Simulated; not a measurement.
## Bands, cutoff and cost in G0W0 for AlH3 (R-3c)

How do accuracy and time trade against each other in G0W0 on AlH3 (R-3c)?

Calculated with an electronic-structure code; G0W0 on PBE, plane waves, PAW.

## 1. Starting point

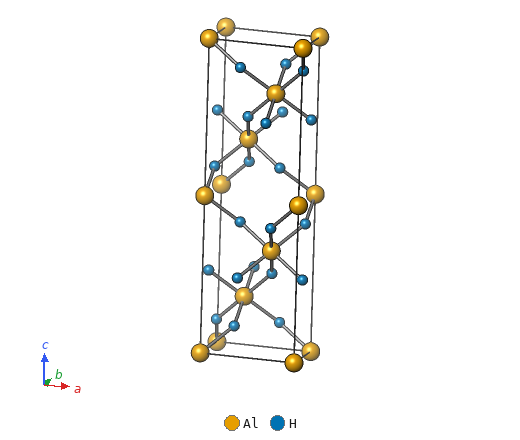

Start, viewed slightly off an axis; aluminium orange, hydrogen blue. This picture shows the conventional cell, with its axes. Bonds to atoms that aren't drawn are left out. Some periodic images of atoms are drawn too.

Coordinates:

```cif
data_structure
_symmetry_space_group_name_H-M 'R-3c:H'
_symmetry_Int_Tables_number 167
_cell_length_a 4.4493
_cell_length_b 4.4493
_cell_length_c 11.8037
_cell_angle_alpha 90.000
_cell_angle_beta 90.000
_cell_angle_gamma 120.000
_cell_volume 202.36
loop_
_atom_site_label
_atom_site_type_symbol
_atom_site_symmetry_multiplicity
_atom_site_Wyckoff_symbol
_atom_site_fract_x
_atom_site_fract_y
_atom_site_fract_z
_atom_site_occupancy
Al1 Al 6 b 0.00000 0.00000 0.50000 1
H1 H 18 e 0.96133 0.66667 0.41667 1
```

The cell and positions come from the Crystallography Open Database and are kept as given unless a step says otherwise. The default PAW set here is soft_2. Its files were made with PBE.

## 2. 153 empty bands, screening to 100 eV

Now the one-shot GW correction: screening in the RPA, then the self-energy of the levels asked for.

input.yaml reads:

```yaml
crystal:
  lattice:
    - [2.22465, 1.2844022764, 3.9345666667]
    - [-2.22465, 1.2844022764, 3.9345666667]
    - [0.0, -2.5688045527, 3.9345666667]
  atoms:
    - { symbol: Al, position: [0.0, 0.0, 0.0] }
    - { symbol: Al, position: [0.5, 0.5, 0.5] }
    - { symbol: H, position: [0.878, 0.622, 0.25] }
    - { symbol: H, position: [0.25, 0.878, 0.622] }
    - { symbol: H, position: [0.622, 0.25, 0.878] }
    - { symbol: H, position: [0.122, 0.378, 0.75] }
    - { symbol: H, position: [0.75, 0.122, 0.378] }
    - { symbol: H, position: [0.378, 0.75, 0.122] }
kpoints:
  mp_grid: { grid: [4, 4, 4] }
hamiltonian:
  xc: pbe
scf:
  occupations: { method: fixed }
gw:
  n_empty_bands: 153
  ecut_chi: 100.0
  qp_bands: [v2, c2]
  qp_kpoints: band_edges
  screening: { model: contour_deformation }
```

Command:

```
$ dft run input.yaml --threads 3 --pin off --max-ram 64512MiB --backend cuda --events-out ev --progress --plain --runs-dir out --devices 1 --max-vram 24GiB  # rebuilt from the run's record
```

Numbers of over 12 decimals in the logs are rounded to 6 here.

Output:

```text
GPUs: using 1 of 1 available (devices: 1).
Engine: dft, x86_64-unknown-linux-gnu
Pseudopotentials: kind: paw
Pseudopotential: Al, paw, valence charge 3, recommended cutoff 420 eV (normal), Al.paw
Pseudopotential: H, paw, valence charge 1, recommended cutoff 420 eV (normal), H.paw
Functional definition: PBE
  parameter kappa = 0.804
  parameter beta = 0.066725
  exchange = pbe_x(kappa = kappa, mu = beta*pi^2/3)
  correlation = pbe_c(beta = beta)
device memory: the entry about to start is reckoned to put 0.5 GiB on a device that reports 61.9 GiB free (of which the cap on the GPU budget leaves the run 24.0 GiB)
GPU FFT provider: cuFFT
GPU libraries: cuBLAS 13.8.1, cuFFT 12.4.0, cuSOLVER 12.3.2
Crystal: 8 atoms, lattice volume = 67.454 Å³
Basis set: ecut = 420 eV, 1309 PW (Γ)
Bands: 14, of which v1, the nominal top of the filled ones, is band 6 counted from 1 (5 counted from 0)
Symmetry: 12 space group operations
Space group: R-3c (ITA 167), of the structure as read, at distance tolerance 4.1e-5 Å
k-points: 13 of 64
Non-local potential: Al, projectors of the file, l = 0: 2, l = 1: 2, l = 2: 1
Non-local potential: H, projectors of the file, l = 0: 2, l = 1: 1
PAW form: soft (Blöchl's): semilocal exchange-correlation on the pseudo side does not see the compensation charge
PAW one-centre angular grid: Al, 110 points (default); XC on 64 Gauss nodes
PAW one-centre angular grid: H, 110 points (default); XC on 64 Gauss nodes
Initial density: superposition of atomic densities (neutral atoms: chi_scale 0, normalization atom), corrected by the library's trained network
Initial wavefunctions: pseudopotential atomic-orbital guess
GPU buffer pool allocated for 32768 grid points (all kernels)
GPU transforms: local potential and band sums: pruned to the plane-wave sphere, on 32×32×32
Functional: x = pbe(κ = 0.804, μ = 0.219515), c = pbe(β = 0.066725)
SCF iter   1: F=—  HF=-1170.254984 eV  |F-HF|=—  |Δ(HF+E_count)|=         —  Δρ=6.62e-4  dr2=1.24e-4  ethr=1.77e-3  ⟨swp⟩=4.3  Hψ=953  notcnv=0  defer=61
preconditioner: auto → none  [insulator: Δε(μ)=2.309 eV  Ē_g=11.342 eV  n_scr=14 (ndim 8)  ℏωp=15.7 eV  f_vac=0.000  ε∞_Penn≈2.9]
SCF iter   2: F=—  HF=-1170.255825 eV  |F-HF|=—  |Δ(HF+E_count)|=   8.41e-4  Δρ=3.47e-4  dr2=2.81e-5  ethr=1.04e-6  ⟨swp⟩=2.2  Hψ=388  notcnv=0  defer=78
SCF iter   3: F=—  HF=-1170.256042 eV  |F-HF|=—  |Δ(HF+E_count)|=   2.16e-4  Δρ=5.18e-5  dr2=1.08e-6  ethr=2.34e-7  ⟨swp⟩=2.0  Hψ=259  notcnv=0  defer=76
SCF iter   4: F=—  HF=-1170.256043 eV  |F-HF|=—  |Δ(HF+E_count)|=   1.77e-6  Δρ=1.69e-5  dr2=1.33e-7  ethr=8.97e-9  ⟨swp⟩=2.1  Hψ=235  notcnv=0  defer=78
iter 5 did not close the SCF: its close was put off for the readings that it lacked (scf_convergence_deferred on its scf_iter line)
SCF iter   5: F=-1170.256043 eV  HF=-1170.256043 eV  |F-HF|=1.36e-9  |Δ(HF+E_count)|=   9.62e-8  Δρ=1.81e-6  dr2=1.26e-9  ethr=1.11e-9  ⟨swp⟩=2.3  Hψ=232  notcnv=0  defer=78
SCF iter   6: F=-1170.256043 eV  HF=-1170.256043 eV  |F-HF|=5.23e-12  |Δ(HF+E_count)|=   1.57e-9  Δρ=1.35e-7  dr2=7.03e-12  ethr=1.05e-11  ⟨swp⟩=5.7  Hψ=1119  notcnv=0
SCF 1 converged in 6 iterations: F = -1170.256043 eV  dr2 = 7.03e-12
  greatest PAW one-centre occupation: 0.386 electrons in one spin orbital (limit 2), on the Al atom at site 0 (counted from 0), in its partial waves of l = 0
device memory: the entry about to start is reckoned to put 0.6 GiB on a device that reports 61.9 GiB free (of which the cap on the GPU budget leaves the run 24.0 GiB)
NSCF: frozen V_eff on 13 k-points, pencils in batches of 32, up to order 56
the band table was solved once the SCF had ended and its energy, with any forces and stress, was formed, with the checks that follow a solve (1058 applications of the Hamiltonian). They found nothing against the state; the energy, forces and stress were not computed again (output.eigenvalues in the input reference)
device memory: the entry about to start is reckoned to put 3.7 GiB on a device that reports 61.9 GiB free (of which the cap on the GPU budget leaves the run 24.0 GiB)
NSCF: frozen V_eff on 13 k-points
G₀W₀ screening: q 1/13
[... further progress lines ...]
device memory: the entry about to start is reckoned to put 0.3 GiB on a device that reports 61.8 GiB free (of which the cap on the GPU budget leaves the run 24.0 GiB)
NSCF: frozen V_eff on 1 k-points
device memory: the entry about to start is reckoned to put 0.3 GiB on a device that reports 61.8 GiB free (of which the cap on the GPU budget leaves the run 24.0 GiB)
NSCF: frozen V_eff on 1 k-points
device memory: the entry about to start is reckoned to put 0.3 GiB on a device that reports 61.8 GiB free (of which the cap on the GPU budget leaves the run 24.0 GiB)
NSCF: frozen V_eff on 1 k-points
SCF converged after 6 iterations
Free energy (F): -1170.256043 eV
Harris-Foulkes:  -1170.256043 eV  (|F-HF|=5.23e-12)
Internal energy: -1170.256043 eV  (E = F + TS)
E sigma→0 (E₀):  -1170.256043 eV
Fermi energy:    1.080463 eV
--- Per-component energies (eV) ---
  E_band       = -24.805772
  E_kinetic    = 133.351435
  E_local      = -94.380378  (includes V_loc(G=0)·N_el)
  E_nonlocal   = 28.366814
  E_hartree    = 24.366419
  E_xc         = -134.927756
  E_vxc        = -129.580006  (∫ρ·V_xc dr)
  E_paw        = -937.865058  (= ΣΔE_a)
  E_vpaw       = -11.288720  (= ΣTr[D̂ρ^β])
  E_aug_tail   = -0.007770  (compensation charges beyond the density's cutoff)
  E_ewald      = -189.159750
  E_smearing   = -0.000000  (= −TS)
  E_closure    = 0.000000  (closes the sum)
  Σ components = -1170.256043   (vs F -1170.256043, Δ=0.00e0)
--- Band table (eV; the first three rows and the last of 13) ---
  k-point 0: bands = [... 2 lower, -0.6710, -0.6710, 1.0115, 1.0115, 3.3851, 7.0944, 7.0974, 7.0974, ... 4 higher]
  k-point 1: bands = [... 2 lower, -1.0492, -0.7496, 0.3592, 0.5970, 4.4305, 6.2266, 7.1182, 7.5975, ... 4 higher]
  k-point 2: bands = [... 2 lower, -0.6035, -0.6035, -0.2622, -0.2622, 5.1239, 5.1239, 8.7931, 8.7931, ... 4 higher]
  k-point 12: bands = [... 2 lower, -0.1575, -0.1575, -0.1575, -0.1575, 6.0159, 6.0159, 9.5342, 9.5342, ... 4 higher]
--- G₀W₀: contour deformation, 6 samples at zero and on the imaginary axis and 2 off it, 64 q-points, 153 empty bands' worth ---
  eigenvalues of the whole cell's RPA ε∞ on this k-mesh (on a slab, of 1 + 4πα/V) = 4.0887, 4.0887, 4.2948; static W/v taken at q = 0 is 0.240725
  bands read: the sum over 159 bands ends inside a degenerate multiplet in 3 slots, whose members it reads at an even weight; the widest, k=12: bands 157 to 160 (counted from 1) at 3/4 each
  gw.qp_kpoints: band_edges: 11 of 13 stored k-points solved, in 1 pass; an edge of the gap read off the rows below is read off those points alone
    valence top: of the k-points left out ik 7 came nearest to being solved in a further pass, in band 5 (counted from 1, as in the quasiparticle table): it holds the edge there only if its correction is more favourable than any solved in that band by at least 0.504 eV; those differ by 0.111 eV
    conduction bottom: of the k-points left out ik 7 came nearest to being solved in a further pass, in band 7 (counted from 1, as in the quasiparticle table): it holds the edge there only if its correction is more favourable than any solved in that band by at least 1.164 eV; those differ by 0.380 eV
    ik  band        ε_KS         Σx   Σc(E_QP)       V_xc       Z   E_QP_lin       E_QP  E_QP is
     0     5      1.0115   -15.6881     2.3288   -12.1361  0.7750    -0.2307    -0.2116  root
     0     6      1.0115   -15.6881     2.3288   -12.1361  0.7750    -0.2307    -0.2116  root
     0     7      3.3851    -8.1079    -3.5063   -12.4391  0.8043     4.2156     4.2100  root
     0     8      7.0944    -3.5627    -4.0555    -8.0833  0.8120     7.5618     7.5594  root
     1     5      0.3592   -15.7821     2.4807   -12.0647  0.7694    -0.8990    -0.8774  root
     1     6      0.5970   -15.8429     2.4123   -12.2030  0.7718    -0.6508    -0.6305  root
     1     7      4.4305    -7.4412    -3.6443   -11.8464  0.8032     5.1967     5.1914  root
     1     8      6.2266    -5.6891    -3.9675   -10.3318  0.8034     6.9068     6.9019  root
     2     5     -0.2622   -15.9957     2.6368   -12.1113  0.7638    -1.5337    -1.5097  root
     2     6     -0.2622   -15.9957     2.6368   -12.1113  0.7638    -1.5337    -1.5097  root
     2     7      5.1239    -6.0251    -3.7641   -10.4460  0.8079     5.7849     5.7808  root
     2     8      5.1239    -6.0251    -3.7641   -10.4460  0.8079     5.7849     5.7808  root
     3     5     -0.7863   -15.7951     2.7817   -11.7520  0.7575    -2.0750    -2.0477  root
     3     6      1.0805   -15.4198     2.2449   -11.9710  0.7767    -0.1414    -0.1234  root
     3     7      5.4933    -7.9197    -3.7808   -12.5030  0.7947     6.3025     6.2958  root
     3     8      6.9348    -4.0171    -3.9649    -8.4282  0.8105     7.3832     7.3809  root
     4     5     -0.9193   -15.8970     2.7922   -11.8712  0.7558    -2.1789    -2.1529  root
     4     6      0.9258   -15.9018     2.3304   -12.3637  0.7744    -0.3003    -0.2818  root
     4     7      6.6164    -6.3416    -4.0017   -11.0629  0.7964     7.3419     7.3359  root
     4     8      7.1780    -5.3113    -4.1069   -10.0464  0.7988     7.8109     7.8062  root
     6     5     -1.9291   -16.4434     3.3040   -11.8225  0.7409    -3.2843    -3.2460  root
     6     6      1.0584   -15.0370     2.1660   -11.6841  0.7782    -0.1457    -0.1285  root
     6     7      6.7039    -4.7210    -3.8325    -8.9986  0.8084     7.1511     7.1490  root
     6     8      8.5871    -6.6215    -4.3410   -11.7511  0.7735     9.3829     9.3758  root
[...]
11     5      0.4258   -15.9961     2.4350   -12.3520  0.7702    -0.8031    -0.7831  root
    11     6      0.4258   -15.9961     2.4350   -12.3520  0.7702    -0.8031    -0.7831  root
    11     7      7.0400    -5.0453    -4.0616    -9.7196  0.8011     7.6571     7.6527  root
    11     8      7.0400    -5.0453    -4.0616    -9.7196  0.8011     7.6571     7.6527  root
    12     5     -0.1575   -16.1161     2.6479   -12.2169  0.7641    -1.4329    -1.4088  root
    12     6     -0.1575   -16.1161     2.6479   -12.2169  0.7641    -1.4329    -1.4088  root
    12     7      6.0159    -5.9774    -3.9762   -10.6609  0.8042     6.7286     6.7232  root
    12     8      6.0159    -5.9774    -3.9762   -10.6609  0.8042     6.7286     6.7232  root
```

It took 3.7 s on 1 × NVIDIA H100 80GB HBM3 (shared by 3 runs) with 3 threads of AMD EPYC 7R13 (Zen 3), shared host; peak memory 1.1 GiB; 5.4 s of CPU time.

Numbers from this step:

```
bands summed                                 : 159
RPA ε∞ on this mesh (eigenvalues)            : 4.089, 4.089, 4.295
plane waves in the screening matrix          : 157
q-points in the mesh                         : 64
G0W0 gap on the mesh                         : 4.333 eV
k of the valence top                         : 0, 0.25, 0.25
k of the conduction bottom                   : 0, 0, 0
starting gap on the mesh                     : 2.305 eV
Z at the valence top                         : 0.7767
Z at the conduction bottom                   : 0.8043
least direct G0W0 gap on the computed points : 4.422 eV
```

The gap on the mesh goes from 2.30 eV to 4.33 eV, a correction of +2.03 eV. Between the two edge states, bare exchange in place of the xc potential would open the gap by 7.78 eV, and correlation takes back 5.75 eV.

## 3. 433 empty bands, screening to 200 eV

Bands and screening cutoff are moved together, since each hides the error of the other.

Changes to input.yaml since step 2:

```diff
@@ -21,4 +21,4 @@
 gw:
-  n_empty_bands: 153
-  ecut_chi: 100.0
+  n_empty_bands: 433
+  ecut_chi: 200.0
   qp_bands: [v2, c2]
```

Output:

```text
GPUs: using 1 of 1 available (devices: 1).
[...]
GPU FFT provider: cuFFT
GPU libraries: cuBLAS 13.8.1, cuFFT 12.4.0, cuSOLVER 12.3.2
Crystal: 8 atoms, lattice volume = 67.454 Å³
Basis set: ecut = 420 eV, 1309 PW (Γ)
Bands: 14, of which v1, the nominal top of the filled ones, is band 6 counted from 1 (5 counted from 0)
[... 1 set-up line as in the run before ...]
[...]
k-points: 13 of 64
[...]
GPU buffer pool allocated for 32768 grid points (all kernels)
[...]
SCF iter   1: F=—  HF=-1170.254984 eV  |F-HF|=—  |Δ(HF+E_count)|=         —  Δρ=6.62e-4  dr2=1.24e-4  ethr=1.77e-3  ⟨swp⟩=4.3  Hψ=953  notcnv=0  defer=61
[...]
SCF iter   6: F=-1170.256043 eV  HF=-1170.256043 eV  |F-HF|=5.23e-12  |Δ(HF+E_count)|=   1.57e-9  Δρ=1.35e-7  dr2=7.03e-12  ethr=1.05e-11  ⟨swp⟩=5.7  Hψ=1119  notcnv=0
SCF 1 converged in 6 iterations: F = -1170.256043 eV  dr2 = 7.03e-12
[...]
NSCF: frozen V_eff on 13 k-points, pencils in batches of 32, up to order 56
[...]
NSCF: frozen V_eff on 13 k-points
G₀W₀ screening: q 1/13
[... further progress lines ...]
[...]
SCF converged after 6 iterations
Free energy (F): -1170.256043 eV
[...]
Internal energy: -1170.256043 eV  (E = F + TS)
E sigma→0 (E₀):  -1170.256043 eV
Fermi energy:    1.080463 eV
[...]
--- Band table (eV; the first three rows and the last of 13) ---
  k-point 0: bands = [... 2 lower, -0.6710, -0.6710, 1.0115, 1.0115, 3.3851, 7.0944, 7.0974, 7.0974, ... 4 higher]
  k-point 1: bands = [... 2 lower, -1.0492, -0.7496, 0.3592, 0.5970, 4.4305, 6.2266, 7.1182, 7.5975, ... 4 higher]
  k-point 2: bands = [... 2 lower, -0.6035, -0.6035, -0.2622, -0.2622, 5.1239, 5.1239, 8.7931, 8.7931, ... 4 higher]
  k-point 12: bands = [... 2 lower, -0.1575, -0.1575, -0.1575, -0.1575, 6.0159, 6.0159, 9.5342, 9.5342, ... 4 higher]
[...]
0     5      1.0115   -15.6881     2.1110   -12.1361  0.7729    -0.4565    -0.4295  root
     0     6      1.0115   -15.6881     2.1110   -12.1361  0.7729    -0.4565    -0.4295  root
     0     7      3.3851    -8.1079    -3.5997   -12.4391  0.8040     4.1210     4.1166  root
     0     8      7.0944    -3.5627    -4.1131    -8.0833  0.8119     7.5036     7.5018  root
     1     5      0.3592   -15.7821     2.2825   -12.0647  0.7676    -1.1053    -1.0756  root
     1     6      0.5970   -15.8429     2.2067   -12.2030  0.7699    -0.8644    -0.8362  root
     1     7      4.4305    -7.4412    -3.7445   -11.8464  0.8027     5.0952     5.0912  root
     1     8      6.2266    -5.6891    -4.0517   -10.3318  0.8031     6.8214     6.8176  root
[...]
12     5     -0.1575   -16.1161     2.4593   -12.2169  0.7624    -1.6297    -1.5974  root
    12     6     -0.1575   -16.1161     2.4593   -12.2169  0.7624    -1.6297    -1.5974  root
    12     7      6.0159    -5.9774    -4.0585   -10.6609  0.8039     6.6451     6.6409  root
    12     8      6.0159    -5.9774    -4.0585   -10.6609  0.8039     6.6451     6.6409  root
```

It took 14 s on 1 × NVIDIA H100 80GB HBM3 (shared by 3 runs) with 3 threads; peak memory 1.6 GiB; 20 s of CPU time.

Numbers from this step:

```yaml
bands_summed: 439
rpa_eps_infinity_on_this_mesh_eigenvalues: 4.088, 4.088, 4.293
plane_waves_in_the_screening_matrix: 429
q_points_in_the_mesh: 64
g0w0_gap_on_the_mesh: 4.449 eV
k_of_the_valence_top: 0, -0.5, -0.5
k_of_the_conduction_bottom: 0, 0, 0
starting_gap_on_the_mesh: 2.305 eV
z_at_the_valence_top: 0.7762
z_at_the_conduction_bottom: 0.8040
least_direct_g0w0_gap_on_the_computed_points: 4.546 eV
```

Against the run with 4×4×4 mesh, 153 empty bands, screening to 100 eV, the gap moves by +0.12 eV.

## 4. Changing the frequency model: 4×4×4 mesh, 433 empty bands, screening to 200 eV, plasmon pole

A plasmon pole stands in for the full frequency dependence of the screening; this run shows what that costs in accuracy.

Changes to input.yaml since step 3:

```diff
@@ -25,2 +25,2 @@
   qp_kpoints: band_edges
-  screening: { model: contour_deformation }
+  screening: { model: godby_needs }
```

Output:

```text
GPUs: using 1 of 1 available (devices: 1).
[...]
GPU FFT provider: cuFFT
GPU libraries: cuBLAS 13.8.1, cuFFT 12.4.0, cuSOLVER 12.3.2
Crystal: 8 atoms, lattice volume = 67.454 Å³
Basis set: ecut = 420 eV, 1309 PW (Γ)
Bands: 14, of which v1, the nominal top of the filled ones, is band 6 counted from 1 (5 counted from 0)
[... 1 set-up line as in the run before ...]
[...]
k-points: 13 of 64
[...]
1     8      6.2266    -5.6891    -4.0029   -10.3318  0.8072     6.8699     6.8664  root
[...]
12     5     -0.1575   -16.1161     2.5148   -12.2169  0.7708    -1.5615    -1.5419  root
    12     6     -0.1575   -16.1161     2.5148   -12.2169  0.7708    -1.5615    -1.5419  root
    12     7      6.0159    -5.9774    -4.0082   -10.6609  0.8078     6.6946     6.6912  root
    12     8      6.0159    -5.9774    -4.0082   -10.6609  0.8078     6.6946     6.6912  root
[key lines of the parts left out:]
SCF converged after 6 iterations
Free energy (F): -1170.256043 eV
Fermi energy:    1.080463 eV
```

It took 15 s on 1 × NVIDIA H100 80GB HBM3 (shared by 3 runs) with 3 threads; peak memory 2.3 GiB.

This step gave:

- bands summed: 439
- plasmon-pole fit frequency: 15.66 eV
- RPA ε∞ on this mesh (eigenvalues): 4.088, 4.088, 4.293
- plane waves in the screening matrix: 429
- G0W0 gap on the mesh: 4.435 eV
- k of the valence top: 0, -0.5, -0.5
- k of the conduction bottom: 0, 0, 0
- starting gap on the mesh: 2.305 eV
- least direct G0W0 gap on the computed points: 4.530 eV

Against the run with 4×4×4 mesh, 433 empty bands, screening to 200 eV, the gap moves by −0.013 eV.

## 5. Side by side

Times are wall times on 1 × NVIDIA H100 80GB HBM3 (shared by 3 runs) with 3 threads of AMD EPYC 7R13 (Zen 3), shared host, good to a factor of about two.

```tsv
mesh	files	frequency	bands summed	cutoff (eV)	start (eV)	G0W0 (eV)	time	host memory (GiB)
4×4×4	default PAW	contour deformation	159	100	2.305	4.333	3.7 s	1.1
4×4×4	default PAW	contour deformation	439	200	2.305	4.449	14 s	1.6
4×4×4	default PAW	plasmon pole	439	200	2.305	4.435	15 s	2.3
```

How the two edges are built up, in eV (the quasiparticle level is the starting level plus Σx plus Σc less Vxc):

```tsv
run	edge	start	Σx	Σc	Vxc	Z	QP
159 bands	valence top	1.08	-15.42	2.24	-11.97	0.78	-0.12
159 bands	conduction bottom	3.39	-8.11	-3.51	-12.44	0.80	4.21
439 bands	valence top	1.06	-15.04	1.96	-11.68	0.78	-0.33
439 bands	conduction bottom	3.39	-8.11	-3.60	-12.44	0.80	4.12
```

 Where G0W0 reorders the edges (439 bands), the two states listed lie further apart at the start than the starting gap.

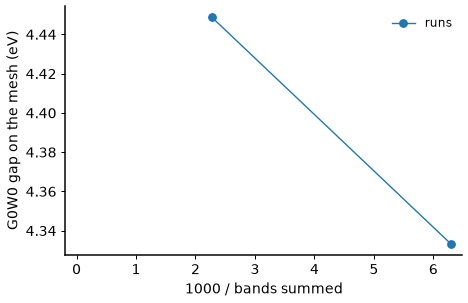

The gap against one over the number of bands.

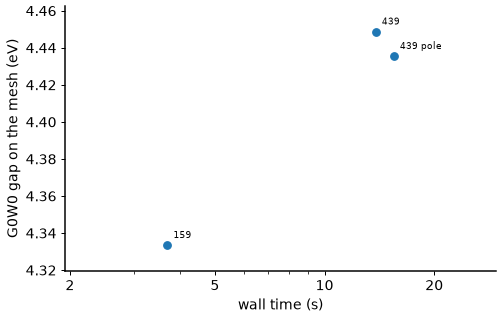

Result against wall time.

## 6. Summary of results

```json
{
  "159 bands, 100 eV": "4.333 eV",
  "439 bands, 200 eV": "4.449 eV",
  "mesh and start": "4×4×4, PBE"
}
```

What this shows: From 159 to 439 bands the gap moves by +0.12 eV while the time grows 3.7-fold. The states at the edges change along the series or lie close to crossing, so no limit is drawn from it. The plasmon-pole model gives −0.01 eV against contour deformation, 1 % of the correction, and saved no time in this program.

[Paths, hosts, dates, memory and timing lines, banners, echoed tables and standing remarks are left out of the program output.]

[Logs are printed without paths, hosts, clocks, repeated set-up lines and the standing remarks that a program may print on its own settings, such as how far it seeks lower states.]

[Runs of the session that timed out or met a known fault of the program may be left out.]

[Cells called generated may have been cut or substituted from an entry of the Crystallography Open Database or the Materials Project.]

[Hosts, paths, dates, database ids (printed as entryN), source tags and the programs' standing remarks are cut or masked in the printed files.]
